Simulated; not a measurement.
Geometry relaxation, with input and output: Pd (part 1 of 2)

System: Pd (slab, 6 atoms in the cell).
Method: DFT PBE, scalar-relativistic, plane waves, PAW, no spin polarisation.

The structure derives from an entry of the Crystallography Open Database. The input holds or restrains some coordinates. Forces given for the steps count only the free coordinates. Figures and captions count atoms from 1; the log counts them from 0 in places.

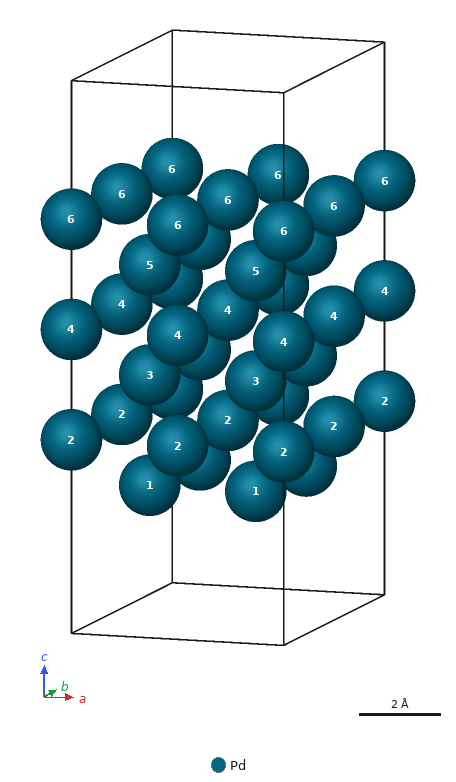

The input geometry (spheres-only view of the 2 × 2 repeat of the cell, with the vacuum cut short, seen slightly off an axis; atoms are numbered from 1 in the order of the input). An atom can appear more than once, as a periodic image.

Input file
```yaml
crystal:
  lattice:
    - [2.7876806238, 0.0, 0.0]
    - [0.0, 3.9423757457, 0.0]
    - [0.0, 0.0, 23.9692015594]
  atoms:
    - { symbol: Pd, position: [0.5, 0.5, 0.3546217415] }
    - { symbol: Pd, position: [0.0, 0.0, 0.4127730449] }
    - { symbol: Pd, position: [0.5, 0.5, 0.4709243483] }
    - { symbol: Pd, position: [0.0, 0.0, 0.5290756517] }
    - { symbol: Pd, position: [0.5, 0.5, 0.5872269551] }
    - { symbol: Pd, position: [0.0, 0.0, 0.6453782585] }
basis:
  ecutwfc: 420
kpoints:
  mp_grid: { grid: [10, 7, 1] }
hamiltonian:
  xc: pbe
scf:
  occupations: { method: gaussian, width: 0.1 }
output:
  forces: true
  eigenvalues: true
  write_density: true
  write_potential: true
  elf: true
  volumetric_format: npy
relax:
  adjacent_minimum: "off"
  f_tol: 0.03
  max_steps: 70
  constraints: [{ sites: [0, 1, 2] }]
efield:
  axis: 3
  dipole_correction: true
```

Run on 2 threads of Intel Xeon (Granite Rapids), 16 GiB of memory available, shared host.

Run as:
```bash
dft run input.yaml --threads 2 --pin off --max-ram 5120MiB --backend cpu --events-out ev --progress --plain --runs-dir out
```

The program's output
```
Engine: dft, x86_64-unknown-linux-gnu
Pseudopotentials: kind: paw
Pseudopotential: Pd, paw, valence charge 18, recommended cutoff 420 eV (normal), Pd.paw
Functional definition: PBE
  parameter kappa = 0.804
  parameter beta = 0.06672455060314922
  exchange = pbe_x(kappa = kappa, mu = beta*pi^2/3)
  correlation = pbe_c(beta = beta)
Crystal: 6 atoms, lattice volume = 263.424 Å³
Basis set: ecut = 420 eV, 5169 PW (Γ), exchange–correlation on 40×54×324 points (8 copies of the dense FFT grid, shifted against one another)
Bands: 65, of which v1, the nominal top of the filled ones, is band 54 counted from 1 (53 counted from 0)
Symmetry: 4 space group operations
k-points: 24 of 70
Non-local potential: Pd, projectors of the file, l = 0: 2, l = 1: 2, l = 2: 2, l = 3: 1
PAW form: soft (Blöchl's): semilocal exchange-correlation on the pseudo side does not see the compensation charge
PAW one-centre angular grid: Pd, 590 points (default); XC on 64 Gauss nodes
Initial density: superposition of atomic densities (neutral atoms: chi_scale 0, normalization atom), corrected by the library's trained network
Initial wavefunctions: pseudopotential atomic-orbital guess
Functional: x = pbe(κ = 0.804, μ = 0.2195149727645171), c = pbe(β = 0.06672455060314922)
SCF iter   1: F=—  HF=-41834.900224 eV  |F-HF|=—  |Δ(HF+E_count)|=         —  Δρ=9.86e-3  dr2=1.40e0  ethr=1.77e-3  p=0.000 e·Å  D=4.34e-13 V/Å  ΔV_dip=-0.00 eV  dr2_dipole=3.16e-7  V_vac-E_F(+/−)=4.58/4.58 eV  ⟨swp⟩=7.5  Hψ=6326  notcnv=0  defer=22
efield: sawtooth ramp at fractional position 0.9500 (placed from the atoms, in the widest stretch of the axis that holds none; the zero of the levels goes with the place), width 0.1000; the density the first Hamiltonian is built on has a dipole p = 0.000 e·Å; the dipole correction subtracts the counter field D = 4.34e-13 V/Å, which shifts the + side's vacuum level by -0.00 eV against the − side's; the planar-averaged density in the ramp window peaks in size at 2.6e-6 e/Å³
preconditioner: auto → LDOS  [metal: Δε(μ)=0.012 eV  Ē_g=6.419 eV  σ=0.100 eV  W_gap=0.07  n_scr=52 (ndim 8)  ℏωp=17.7 eV  f_vac=0.594  D(μ)=15.34/eV (n_scr^D=162)  β→1.0]
SCF iter   2: F=—  HF=-41834.874171 eV  |F-HF|=—  |Δ(HF+E_count)|=   2.61e-2  Δρ=6.74e-3  dr2=2.12e-1  ethr=1.30e-3  p=0.000 e·Å  D=5.77e-5 V/Å  ΔV_dip=-0.00 eV  dr2_dipole=3.27e-7  V_vac-E_F(+/−)=4.76/4.76 eV  ⟨swp⟩=2.5  Hψ=1940  notcnv=0  defer=75
SCF iter   3: F=—  HF=-41834.870116 eV  |F-HF|=—  |Δ(HF+E_count)|=   4.05e-3  Δρ=2.76e-3  dr2=1.20e-1  ethr=1.96e-4  p=-0.000 e·Å  D=-2.71e-5 V/Å  ΔV_dip=0.00 eV  dr2_dipole=1.07e-9  V_vac-E_F(+/−)=4.73/4.73 eV  ⟨swp⟩=2.2  Hψ=1922  notcnv=0  defer=76
SCF iter   4: F=—  HF=-41834.867364 eV  |F-HF|=—  |Δ(HF+E_count)|=   2.75e-3  Δρ=8.98e-4  dr2=4.50e-3  ethr=1.11e-4  p=0.000 e·Å  D=6.43e-6 V/Å  ΔV_dip=-0.00 eV  dr2_dipole=2.52e-7  V_vac-E_F(+/−)=4.78/4.78 eV  ⟨swp⟩=1.5  Hψ=1497  notcnv=0  defer=76
SCF iter   5: F=—  HF=-41834.868796 eV  |F-HF|=—  |Δ(HF+E_count)|=   1.43e-3  Δρ=3.65e-4  dr2=5.96e-4  ethr=4.17e-6  p=-0.000 e·Å  D=-3.70e-6 V/Å  ΔV_dip=0.00 eV  dr2_dipole=5.52e-9  V_vac-E_F(+/−)=4.79/4.79 eV  ⟨swp⟩=1.9  Hψ=1745  notcnv=0  defer=70
SCF iter   6: F=—  HF=-41834.868825 eV  |F-HF|=—  |Δ(HF+E_count)|=   2.91e-5  Δρ=2.18e-4  dr2=2.43e-4  ethr=5.52e-7  p=-0.000 e·Å  D=-5.02e-8 V/Å  ΔV_dip=0.00 eV  dr2_dipole=5.42e-9  V_vac-E_F(+/−)=4.79/4.79 eV  ⟨swp⟩=2.1  Hψ=2006  notcnv=0  defer=68
SCF iter   7: F=—  HF=-41834.868826 eV  |F-HF|=—  |Δ(HF+E_count)|=   9.57e-7  Δρ=1.14e-4  dr2=5.13e-5  ethr=2.25e-7  p=-0.000 e·Å  D=-1.08e-6 V/Å  ΔV_dip=0.00 eV  dr2_dipole=1.18e-8  V_vac-E_F(+/−)=4.79/4.79 eV  ⟨swp⟩=1.1  Hψ=1523  notcnv=0  defer=68
SCF iter   8: F=-41834.868827 eV  HF=-41834.868828 eV  |F-HF|=1.48e-6  |Δ(HF+E_count)|=   1.77e-6  Δρ=2.94e-5  dr2=3.40e-6  ethr=2.08e-8  p=0.000 e·Å  D=1.03e-6 V/Å  ΔV_dip=-0.00 eV  dr2_dipole=1.08e-9  V_vac-E_F(+/−)=4.79/4.79 eV  ⟨swp⟩=21.7  Hψ=14724  notcnv=0
SCF 1 converged in 8 iterations: F = -41834.868827 eV  dr2 = 3.40e-6
  Residual-converged pass: ⟨swp⟩=1.0  Hψ=1656  notcnv=0  max |occ|·‖R‖ = 7.1e-9 eV (tolerance 1.0e-8 eV)  dr2=3.40e-6  dr2_onsite=1.03e-7  max |Δocc| = 1.8e-10
  greatest PAW one-centre occupation: 0.999 electrons in one spin orbital (limit 2), on the Pd atom at site 0 (counted from 0), in its partial waves of l = 0
relax step   1: F+E_penalty+E_count = -41834.86882669 eV  Δ(F+E_penalty+E_count) = +0.000e0 eV  max|allowed force component| = 4.484e-1 eV/Å  Δτ_max = 0.0000 Å  (8 SCF iters, dr2 threshold 2.25e-5 eV, accepted)
Initial density: handed on by an earlier stage of this run
Initial wavefunctions: those handed on with the density
iter 1 solved again at ethr=2.52e-3 eV; its pass at ethr=3.10e-3 eV (dr2=2.72e0 eV) is discarded
SCF iter   1: F=—  HF=-41834.931632 eV  |F-HF|=—  |Δ(HF+E_count)|=         —  Δρ=1.26e-2  dr2=2.54e0  ethr=2.52e-3  p=0.000 e·Å  D=6.65e-7 V/Å  ΔV_dip=-0.00 eV  dr2_dipole=7.78e-1  V_vac-E_F(+/−)=4.75/4.75 eV  ⟨swp⟩=1.0  Hψ=5157  notcnv=0  defer=73
efield: sawtooth ramp at fractional position 0.9500 (handed on by an earlier solve), width 0.1000; the density the first Hamiltonian is built on has a dipole p = 0.000 e·Å; the dipole correction subtracts the counter field D = 6.65e-7 V/Å, which shifts the + side's vacuum level by -0.00 eV against the − side's; the planar-averaged density in the ramp window peaks in size at 3.2e-6 e/Å³
preconditioner: auto → LDOS  [metal: Δε(μ)=0.004 eV  Ē_g=6.538 eV  σ=0.100 eV  W_gap=0.02  n_scr=52 (ndim 8)  ℏωp=17.7 eV  f_vac=0.597  D(μ)=16.41/eV (n_scr^D=186)  β→1.0]
SCF iter   2: F=—  HF=-41834.906798 eV  |F-HF|=—  |Δ(HF+E_count)|=   2.48e-2  Δρ=5.26e-3  dr2=1.23e-1  ethr=2.35e-3  p=-0.007 e·Å  D=-4.66e-3 V/Å  ΔV_dip=0.11 eV  dr2_dipole=6.72e-3  V_vac-E_F(+/−)=4.86/4.75 eV  ⟨swp⟩=2.0  Hψ=1636  notcnv=0  defer=73
SCF iter   3: F=—  HF=-41834.891096 eV  |F-HF|=—  |Δ(HF+E_count)|=   1.57e-2  Δρ=2.70e-3  dr2=9.97e-2  ethr=1.14e-4  p=-0.002 e·Å  D=-1.37e-3 V/Å  ΔV_dip=0.03 eV  dr2_dipole=2.44e-2  V_vac-E_F(+/−)=4.78/4.74 eV  ⟨swp⟩=2.0  Hψ=2525  notcnv=0  defer=75
SCF iter   4: F=—  HF=-41834.890666 eV  |F-HF|=—  |Δ(HF+E_count)|=   4.30e-4  Δρ=1.49e-3  dr2=1.63e-2  ethr=9.23e-5  p=-0.002 e·Å  D=-1.40e-3 V/Å  ΔV_dip=0.03 eV  dr2_dipole=7.44e-4  V_vac-E_F(+/−)=4.78/4.75 eV  ⟨swp⟩=1.4  Hψ=1508  notcnv=0  defer=75
SCF iter   5: F=—  HF=-41834.891342 eV  |F-HF|=—  |Δ(HF+E_count)|=   6.76e-4  Δρ=9.17e-4  dr2=6.09e-3  ethr=1.51e-5  p=-0.002 e·Å  D=-1.30e-3 V/Å  ΔV_dip=0.03 eV  dr2_dipole=2.75e-8  V_vac-E_F(+/−)=4.78/4.75 eV  ⟨swp⟩=1.5  Hψ=1589  notcnv=0  defer=75
SCF iter   6: F=—  HF=-41834.891943 eV  |F-HF|=—  |Δ(HF+E_count)|=   6.01e-4  Δρ=3.69e-4  dr2=1.18e-3  ethr=5.64e-6  p=-0.002 e·Å  D=-1.13e-3 V/Å  ΔV_dip=0.03 eV  dr2_dipole=4.39e-5  V_vac-E_F(+/−)=4.78/4.75 eV  ⟨swp⟩=1.8  Hψ=1813  notcnv=0  defer=77
SCF iter   7: F=—  HF=-41834.891944 eV  |F-HF|=—  |Δ(HF+E_count)|=   1.31e-6  Δρ=1.49e-4  dr2=8.93e-5  ethr=1.09e-6  p=-0.002 e·Å  D=-1.10e-3 V/Å  ΔV_dip=0.03 eV  dr2_dipole=2.94e-6  V_vac-E_F(+/−)=4.78/4.75 eV  ⟨swp⟩=2.0  Hψ=1968  notcnv=0  defer=77
SCF iter   8: F=—  HF=-41834.891946 eV  |F-HF|=—  |Δ(HF+E_count)|=   1.99e-6  Δρ=5.76e-5  dr2=2.27e-5  ethr=8.26e-8  p=-0.002 e·Å  D=-1.11e-3 V/Å  ΔV_dip=0.03 eV  dr2_dipole=7.67e-7  V_vac-E_F(+/−)=4.78/4.75 eV  ⟨swp⟩=2.2  Hψ=2137  notcnv=0  defer=77
SCF iter   9: F=-41834.891940 eV  HF=-41834.891948 eV  |F-HF|=8.01e-6  |Δ(HF+E_count)|=   1.97e-6  Δρ=3.81e-5  dr2=1.04e-5  ethr=1.16e-8  p=-0.002 e·Å  D=-1.10e-3 V/Å  ΔV_dip=0.03 eV  dr2_dipole=4.88e-7  V_vac-E_F(+/−)=4.78/4.75 eV  ⟨swp⟩=20.4  Hψ=13754  notcnv=0
SCF 2 converged in 9 iterations: F = -41834.891940 eV  dr2 = 1.04e-5
relax step   2: F+E_penalty+E_count = -41834.89194011 eV  Δ(F+E_penalty+E_count) = -2.311e-2 eV  max|allowed force component| = 2.181e-1 eV/Å  Δτ_max = 0.1021 Å  (9 SCF iters, dr2 threshold 1.26e-5 eV, accepted)
SCF iter   1: F=—  HF=-41834.896828 eV  |F-HF|=—  |Δ(HF+E_count)|=         —  Δρ=2.83e-3  dr2=1.23e-1  ethr=1.61e-3  p=-0.002 e·Å  D=-1.10e-3 V/Å  ΔV_dip=0.03 eV  dr2_dipole=3.68e-2  V_vac-E_F(+/−)=4.79/4.76 eV  ⟨swp⟩=3.0  Hψ=2256  notcnv=0  defer=72
efield: sawtooth ramp at fractional position 0.9500 (handed on by an earlier solve), width 0.1000; the density the first Hamiltonian is built on has a dipole p = -0.002 e·Å; the dipole correction subtracts the counter field D = -1.10e-3 V/Å, which shifts the + side's vacuum level by +0.03 eV against the − side's; the planar-averaged density in the ramp window peaks in size at 3.5e-6 e/Å³
preconditioner: auto → LDOS  [metal: Δε(μ)=0.013 eV  Ē_g=6.553 eV  σ=0.100 eV  W_gap=0.08  n_scr=52 (ndim 8)  ℏωp=17.7 eV  f_vac=0.597  D(μ)=16.33/eV (n_scr^D=182)  β→1.0]
SCF iter   2: F=—  HF=-41834.897100 eV  |F-HF|=—  |Δ(HF+E_count)|=   2.72e-4  Δρ=1.20e-3  dr2=9.22e-3  ethr=1.14e-4  p=0.000 e·Å  D=1.45e-5 V/Å  ΔV_dip=-0.00 eV  dr2_dipole=6.45e-4  V_vac-E_F(+/−)=4.76/4.76 eV  ⟨swp⟩=1.7  Hψ=1887  notcnv=0  defer=75
SCF iter   3: F=—  HF=-41834.896111 eV  |F-HF|=—  |Δ(HF+E_count)|=   9.89e-4  Δρ=5.85e-4  dr2=5.69e-3  ethr=8.54e-6  p=-0.001 e·Å  D=-8.30e-4 V/Å  ΔV_dip=0.02 eV  dr2_dipole=1.54e-3  V_vac-E_F(+/−)=4.79/4.77 eV  ⟨swp⟩=2.0  Hψ=2371  notcnv=0  defer=75
SCF iter   4: F=—  HF=-41834.896134 eV  |F-HF|=—  |Δ(HF+E_count)|=   2.24e-5  Δρ=3.14e-4  dr2=7.24e-4  ethr=5.27e-6  p=-0.001 e·Å  D=-9.74e-4 V/Å  ΔV_dip=0.02 eV  dr2_dipole=5.41e-5  V_vac-E_F(+/−)=4.79/4.76 eV  ⟨swp⟩=1.0  Hψ=1486  notcnv=0  defer=75
SCF iter   5: F=—  HF=-41834.896485 eV  |F-HF|=—  |Δ(HF+E_count)|=   3.51e-4  Δρ=1.83e-4  dr2=2.51e-4  ethr=6.70e-7  p=-0.002 e·Å  D=-1.08e-3 V/Å  ΔV_dip=0.03 eV  dr2_dipole=3.59e-8  V_vac-E_F(+/−)=4.79/4.76 eV  ⟨swp⟩=1.5  Hψ=1590  notcnv=0  defer=74
SCF iter   6: F=—  HF=-41834.896516 eV  |F-HF|=—  |Δ(HF+E_count)|=   3.08e-5  Δρ=8.26e-5  dr2=5.82e-5  ethr=2.33e-7  p=-0.002 e·Å  D=-1.22e-3 V/Å  ΔV_dip=0.03 eV  dr2_dipole=1.54e-6  V_vac-E_F(+/−)=4.79/4.76 eV  ⟨swp⟩=2.0  Hψ=1980  notcnv=0  defer=74
SCF iter   7: F=—  HF=-41834.896519 eV  |F-HF|=—  |Δ(HF+E_count)|=   3.35e-6  Δρ=3.45e-5  dr2=6.49e-6  ethr=5.39e-8  p=-0.002 e·Å  D=-1.29e-3 V/Å  ΔV_dip=0.03 eV  dr2_dipole=5.68e-8  V_vac-E_F(+/−)=4.79/4.76 eV  ⟨swp⟩=1.8  Hψ=1723  notcnv=0  defer=74
iter 8 did not close the SCF: its close was put off until two iterations running show no level that it waits for move by more than its bar (scf_convergence_deferred on its scf_iter line)
SCF iter   8: F=-41834.896519 eV  HF=-41834.896519 eV  |F-HF|=8.01e-8  |Δ(HF+E_count)|=   3.32e-7  Δρ=9.85e-6  dr2=6.93e-7  ethr=2.75e-9  p=-0.002 e·Å  D=-1.31e-3 V/Å  ΔV_dip=0.03 eV  dr2_dipole=1.77e-9  V_vac-E_F(+/−)=4.79/4.76 eV  ⟨swp⟩=19.3  Hψ=13406  notcnv=0
iter 9 did not close the SCF: its close was put off until two iterations running show no level that it waits for move by more than its bar (scf_convergence_deferred on its scf_iter line)
SCF iter   9: F=-41834.896520 eV  HF=-41834.896520 eV  |F-HF|=7.59e-8  |Δ(HF+E_count)|=   3.64e-7  Δρ=5.98e-6  dr2=2.42e-7  ethr=6.42e-10  p=-0.002 e·Å  D=-1.31e-3 V/Å  ΔV_dip=0.03 eV  dr2_dipole=3.71e-9  V_vac-E_F(+/−)=4.79/4.76 eV  ⟨swp⟩=11.8  Hψ=11701  notcnv=0
SCF iter  10: F=-41834.896520 eV  HF=-41834.896520 eV  |F-HF|=2.37e-8  |Δ(HF+E_count)|=   3.04e-8  Δρ=3.81e-6  dr2=9.61e-8  ethr=2.24e-10  p=-0.002 e·Å  D=-1.30e-3 V/Å  ΔV_dip=0.03 eV  dr2_dipole=1.54e-9  V_vac-E_F(+/−)=4.79/4.76 eV  ⟨swp⟩=10.2  Hψ=10852  notcnv=0
SCF 3 converged in 10 iterations: F = -41834.896520 eV  dr2 = 9.61e-8
relax step   3: F+E_penalty+E_count = -41834.89651991 eV  Δ(F+E_penalty+E_count) = -4.580e-3 eV  max|allowed force component| = 1.398e-2 eV/Å  Δτ_max = 0.0282 Å  (10 SCF iters, dr2 threshold 2.97e-6 eV, accepted)
iter 1 solved again at ethr=8.54e-11 eV; its pass at ethr=3.10e-3 eV (dr2=9.22e-8 eV) is discarded
SCF iter   1: F=—  HF=-41834.896464 eV  |F-HF|=—  |Δ(HF+E_count)|=         —  Δρ=3.84e-6  dr2=9.18e-8  ethr=8.54e-11  p=-0.002 e·Å  D=-1.30e-3 V/Å  ΔV_dip=0.03 eV  dr2_dipole=1.09e-10  V_vac-E_F(+/−)=4.79/4.76 eV  ⟨swp⟩=1.0  Hψ=3792  notcnv=0
efield: sawtooth ramp at fractional position 0.9500 (handed on by an earlier solve), width 0.1000; the density the first Hamiltonian is built on has a dipole p = -0.002 e·Å; the dipole correction subtracts the counter field D = -1.30e-3 V/Å, which shifts the + side's vacuum level by +0.03 eV against the − side's; the planar-averaged density in the ramp window peaks in size at 3.2e-6 e/Å³
preconditioner: auto → LDOS  [metal: Δε(μ)=0.010 eV  Ē_g=6.543 eV  σ=0.100 eV  W_gap=0.06  n_scr=52 (ndim 8)  ℏωp=17.7 eV  f_vac=0.597  D(μ)=16.46/eV (n_scr^D=186)  β→1.0]
SCF iter   2: F=-41834.896520 eV  HF=-41834.896520 eV  |F-HF|=1.52e-9  |Δ(HF+E_count)|=   5.59e-5  Δρ=2.53e-6  dr2=3.80e-8  ethr=8.50e-11  p=-0.002 e·Å  D=-1.30e-3 V/Å  ΔV_dip=0.03 eV  dr2_dipole=1.68e-9  V_vac-E_F(+/−)=4.79/4.76 eV  ⟨swp⟩=12.4  Hψ=10675  notcnv=0
SCF 4 converged in 2 iterations: F = -41834.896520 eV  dr2 = 3.80e-8
relax step   4: F+E_penalty+E_count = -41834.89651996 eV  Δ(F+E_penalty+E_count) = -5.277e-8 eV  max|allowed force component| = 1.392e-2 eV/Å  Δτ_max = 0.0000 Å  (2 SCF iters, accepted)
```

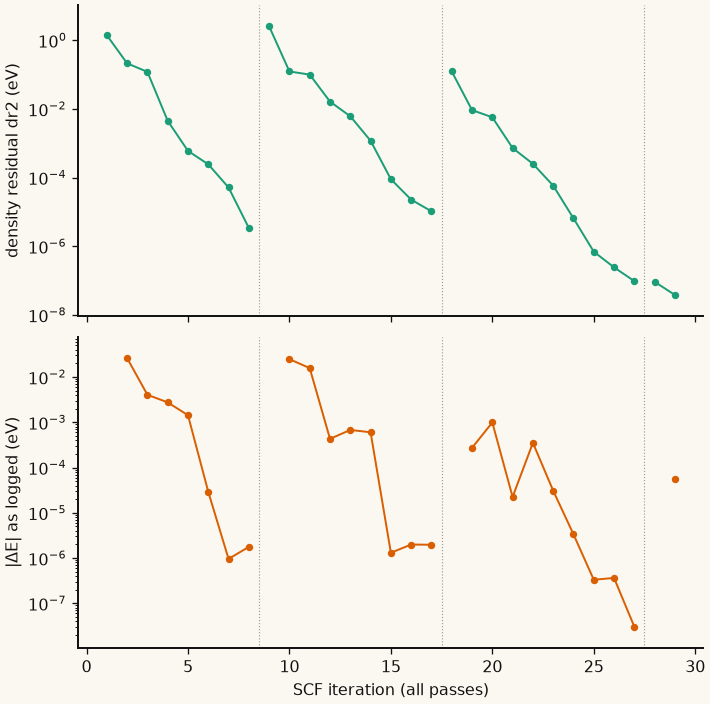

Convergence of the self-consistent field: density residual dr2 and size of the energy change against the SCF iteration. The dotted lines part the SCF passes of the relaxation: geometry steps, rejected trials and re-solves on a re-selected basis. The passes take 8, 9, 10 and 2 iterations.

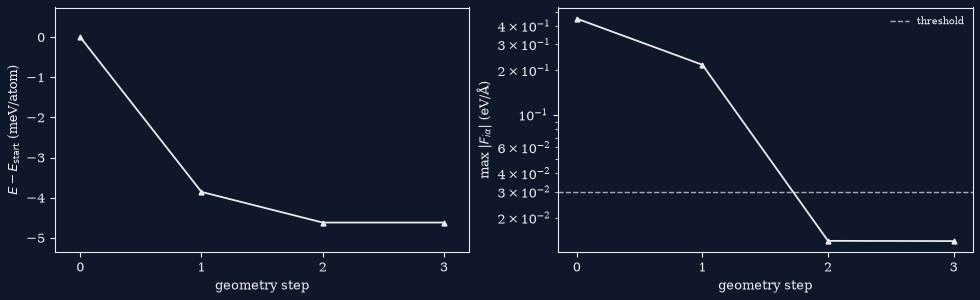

Progress of the restrained relaxation, step by step (the first geometry is step 0 here and step 1 in the log).
